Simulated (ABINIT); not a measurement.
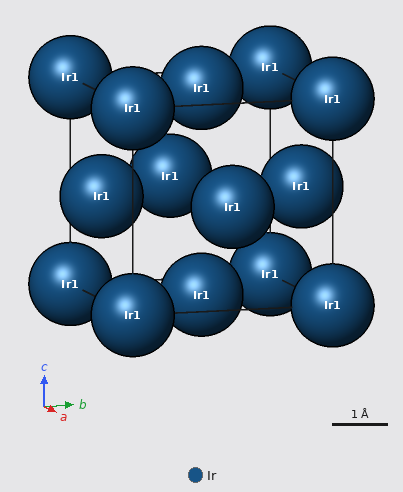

Fig. 1: The input geometry (spheres-only view of the cell 4 times as large as that of the calculation, set on its symmetry axes, seen slightly off an axis; atoms are numbered from 1 in the order of the input). An atom can appear more than once, as a periodic image.

# Positron calculation of Ir (part 1 of 2)

The run: positron calculation of Ir (Fm-3m, 1 atom in the cell). Method and program: Kohn-Sham DFT of a periodic cell, LDA, JTH PAW LDA v2.0, no spin polarisation (ABINIT 10.8.3).

The structure derives from an entry of the Crystallography Open Database.

The input
```
# Datasets
ndtset 2

# Pseudopotentials
pp_dirpath "./"
pseudos "Ir.LDA_PW-JTH.xml"

# Structure
acell 5.1193956283 5.1193956283 5.1193956283
rprim
     0.0000000000     0.7071067812     0.7071067812
     0.7071067812     0.0000000000     0.7071067812
     0.7071067812     0.7071067812     0.0000000000
ntypat 1
znucl 77
natom 1
typat 1
xred
            0.0            0.0            0.0

# Plane-wave basis
ecut 12.0
pawecutdg 24.0

# Exchange and correlation
ixc 7

# SCF cycle
nstep 80

# Output
iomode 3
prteig 0
prtebands 0
prtwf 0

# Dataset 1: electrons
kptopt1 1
ngkpt1 8 8 8
nshiftk1 1
shiftk1 0.0 0.0 0.0
nband1 12
occopt1 6
tsmear1 0.136 eV
tolvrs1 1.0e-10
prtden1 1

# Dataset 2: positron in the electrons' density
positron2 1
ixcpositron2 11
getden2 1
kptopt2 0
nkpt2 1
kpt2 0.0 0.0 0.0
nband2 1
occopt2 2
occ2 1.0
posocc2 1.0
toldfe2 1.0e-7
nline2 10
nnsclo2 2
optforces2 0
optstress2 0
prtden2 0
```

Launched with:
```bash
abinit run.abi > log 2>&1
```

The program's output
```
.Version 10.8.3 of ABINIT
 DATASET    1 : space group Fm -3 m (#225); Bravais cF (face-center cubic)
================================================================================
 Values of the parameters that define the memory need for DATASET  1.
     intxc =       0    ionmov =       0      iscf =      17    lmnmax =      18
     lnmax =       6     mgfft =      16  mpssoang =       3    mqgrid =    3001
     natom =       1  nloc_mem =       2    nspden =       1   nspinor =       1
    nsppol =       1      nsym =      48    n1xccc =       1    ntypat =       1
    occopt =       6   xclevel =       1
       mpw =         200          nfft =        4096          nkpt =          29
 PAW method is used; the additional fine FFT grid is defined by:
   mgfftf=        24    nfftf =     13824
================================================================================
================================================================================

 DATASET    2 : space group Fm -3 m (#225); Bravais cF (face-center cubic)
================================================================================
 Values of the parameters that define the memory need for DATASET  2.
     intxc =       0    ionmov =       0      iscf =      17    lmnmax =      18
     lnmax =       6     mgfft =      16  mpssoang =       3    mqgrid =    3001
     natom =       1  nloc_mem =       2    nspden =       1   nspinor =       1
    nsppol =       1      nsym =      48    n1xccc =       1    ntypat =       1
    occopt =       2   xclevel =       1
       mpw =          85          nfft =        4096          nkpt =           1
 PAW method is used; the additional fine FFT grid is defined by:
   mgfftf=        24    nfftf =     13824
================================================================================
================================================================================

--------------------------------------------------------------------------------
------------- Echo of variables that govern the present computation ------------
--------------------------------------------------------------------------------
 -outvars: echo values of preprocessed input variables --------
            acell      5.1193956283E+00  5.1193956283E+00  5.1193956283E+00 Bohr
              amu      1.92220000E+02
             ecut      1.20000000E+01 Hartree
           getden1          0
           getden2          1
              ixc           7
      ixcpositron1          1
      ixcpositron2         11
           jdtset        1    2
           kptopt1          1
           kptopt2          0
         kptrlatt        8    0    0      0    8    0      0    0    8
          kptrlen1     4.09551650E+01
          kptrlen2     3.00000000E+01
            natom           1
            nband1         12
            nband2          1
           ndtset           2
            ngfft          16      16      16
          ngfftdg          24      24      24
             nkpt1         29
             nkpt2          1
            nline1          4
            nline2         10
           nnsclo1          0
           nnsclo2          2
            nstep          80
             nsym          48
           ntypat           1
           occopt1          6
           occopt2          2
        optforces1          2
        optforces2          0
        optstress1          1
        optstress2          0
        pawecutdg      2.40000000E+01 Hartree
         positron1          0
         positron2          1
           prtden1          1
           prtden2          0
        prtebands           0
           prteig           0
            prtwf           0
            rprim      0.0000000000E+00  7.0710678120E-01  7.0710678120E-01
                       7.0710678120E-01  0.0000000000E+00  7.0710678120E-01
                       7.0710678120E-01  7.0710678120E-01  0.0000000000E+00
           shiftk1     0.00000000E+00  0.00000000E+00  0.00000000E+00
           shiftk2     5.00000000E-01  5.00000000E-01  5.00000000E-01
          spgroup         225
           toldfe1     0.00000000E+00 Hartree
           toldfe2     1.00000000E-07 Hartree
           tolvrs1     1.00000000E-10
           tolvrs2     0.00000000E+00
           tsmear1     4.99790782E-03 Hartree
           tsmear2     1.00000000E-02 Hartree
            typat      1
           useylm           1
            znucl       77.00000

================================================================================

 chkinp: Checking input parameters for consistency, jdtset=   1.

 chkinp: Checking input parameters for consistency, jdtset=   2.

================================================================================
== DATASET  1 ==================================================================

--- !DatasetInfo
iteration_state: {dtset: 1, }
dimensions: {natom: 1, nkpt: 29, mband: 12, nsppol: 1, nspinor: 1, nspden: 1, mpw: 200, }
cutoff_energies: {ecut:  12.0, pawecutdg:  24.0, }
electrons: {nelect:   1.50000000E+01, charge:   0.00000000E+00, occopt:   6.00000000E+00, tsmear:   4.99790782E-03, }
meta: {optdriver: 0, ionmov: 0, optcell: 0, iscf: 17, paral_kgb: 0, }
...

 Exchange-correlation functional for the present dataset will be:
  LDA: Perdew-Wang 92 LSD fit to Ceperley-Alder data - ixc=7
  J.P.Perdew and Y.Wang, PRB 45, 13244 (1992)

 Real(R)+Recip(G) space primitive vectors, cartesian coordinates (Bohr,Bohr^-1):
 R(1)=  0.0000000  3.6199594  3.6199594  G(1)= -0.1381231  0.1381231  0.1381231
 R(2)=  3.6199594  0.0000000  3.6199594  G(2)=  0.1381231 -0.1381231  0.1381231
 R(3)=  3.6199594  3.6199594  0.0000000  G(3)=  0.1381231  0.1381231 -0.1381231
 Unit cell volume ucvol=  9.4872661E+01 bohr^3
 Angles (23,13,12)=  6.00000000E+01  6.00000000E+01  6.00000000E+01 degrees

 Coarse grid specifications (used for wave-functions):

 getcut: wavevector=  0.0000  0.0000  0.0000  ngfft=  16  16  16
         ecut(hartree)=     12.000   => boxcut(ratio)=   2.00422

 Fine grid specifications (used for densities):

 getcut: wavevector=  0.0000  0.0000  0.0000  ngfft=  24  24  24
         ecut(hartree)=     24.000   => boxcut(ratio)=   2.12580

--- Pseudopotential description ------------------------------------------------
- pspini: atom type   1  psp file is ./Ir.LDA_PW-JTH.xml
 Pseudopotential format is: paw10
 basis_size (lnmax)=  6 (lmn_size= 18), orbitals=   0   0   1   1   2   2
 Spheres core radius: rc_sph= 2.51065676
 Shapefunction is SIN type: shapef(r)=[sin(pi*r/rshp)/(pi*r/rshp)]**2
 Radius for shape functions =  2.20407242
 Compensation charge density is not taken into account in XC energy/potential

   5.12695528E+02                                ecore*ucvol(ha*bohr**3)
--------------------------------------------------------------------------------

================================================================================

--- !BeginCycle
iteration_state: {dtset: 1, }
solver: {iscf: 17, nstep: 80, nline: 4, wfoptalg: 10, }
tolerances: {tolvrs: 1.00E-10, }
...

     iter   Etot(hartree)      deltaE(h)  residm     nres2
 ETOT  1  -76.611687461912    -7.661E+01 1.462E+01 2.083E+00
 ETOT  2  -77.356963273580    -7.453E-01 1.303E-01 8.946E-01
 ETOT  3  -77.351664637800     5.299E-03 6.322E-02 3.355E-02
 ETOT  4  -77.352052463514    -3.878E-04 6.829E-02 1.232E-02
 ETOT  5  -77.352069892332    -1.743E-05 4.915E-02 1.301E-04
 ETOT  6  -77.352073673419    -3.781E-06 6.992E-04 5.897E-05
 ETOT  7  -77.352073424696     2.487E-07 1.794E-04 9.953E-06
 ETOT  8  -77.352073362285     6.241E-08 7.569E-05 8.899E-08
 ETOT  9  -77.352073366014    -3.730E-09 9.360E-05 1.260E-08
 ETOT 10  -77.352073365932     8.258E-11 3.671E-05 3.962E-10
 ETOT 11  -77.352073365935    -3.467E-12 4.623E-05 6.667E-11

 At SCF step   11       nres2   =  6.67E-11 < tolvrs=  1.00E-10 =>converged.

 Cartesian components of stress tensor (hartree/bohr^3)
  sigma(1 1)=  2.20714159E-04  sigma(3 2)=  0.00000000E+00
  sigma(2 2)=  2.20714159E-04  sigma(3 1)=  0.00000000E+00
  sigma(3 3)=  2.20714159E-04  sigma(2 1)=  0.00000000E+00

--- !ResultsGS
iteration_state: {dtset: 1, }
comment   : Summary of ground state results
lattice_vectors:
- [  0.0000000,   3.6199594,   3.6199594, ]
- [  3.6199594,   0.0000000,   3.6199594, ]
- [  3.6199594,   3.6199594,   0.0000000, ]
lattice_lengths: [   5.11940,    5.11940,    5.11940, ]
lattice_angles: [ 60.000,  60.000,  60.000, ] # degrees, (23, 13, 12)
lattice_volume:   9.4872661E+01
convergence: {deltae: -3.467E-12, res2:  6.667E-11, residm:  4.623E-05, diffor: null, }
etotal    :  -7.73520734E+01
entropy   :   0.00000000E+00
fermie    :   5.64338122E-01
cartesian_stress_tensor: # hartree/bohr^3
- [  2.20714159E-04,   0.00000000E+00,   0.00000000E+00, ]
- [  0.00000000E+00,   2.20714159E-04,   0.00000000E+00, ]
- [  0.00000000E+00,   0.00000000E+00,   2.20714159E-04, ]
pressure_GPa:  -6.4936E+00
xred      :
- [  0.0000E+00,   0.0000E+00,   0.0000E+00, Ir]
cartesian_forces: # hartree/bohr
- [ -0.00000000E+00,  -0.00000000E+00,  -0.00000000E+00, ]
force_length_stats: {min:   0.00000000E+00, max:   0.00000000E+00, mean:   0.00000000E+00, }
...

 Integrated electronic density in atomic spheres:
 ------------------------------------------------
 Atom  Sphere_radius  Integrated_density
    1        2.51066         13.66310656

================================================================================

 ----iterations are completed or convergence reached----

 Mean square residual over all n,k,spin=   18.502E-08; max=  46.234E-06
 reduced coordinates (array xred) for    1 atoms
       0.000000000000      0.000000000000      0.000000000000
 rms dE/dt=  0.0000E+00; max dE/dt=  0.0000E+00; dE/dt below (all hartree)
    1       0.000000000000      0.000000000000      0.000000000000

 cartesian coordinates (angstrom) at end:
    1      0.00000000000000     0.00000000000000     0.00000000000000
```
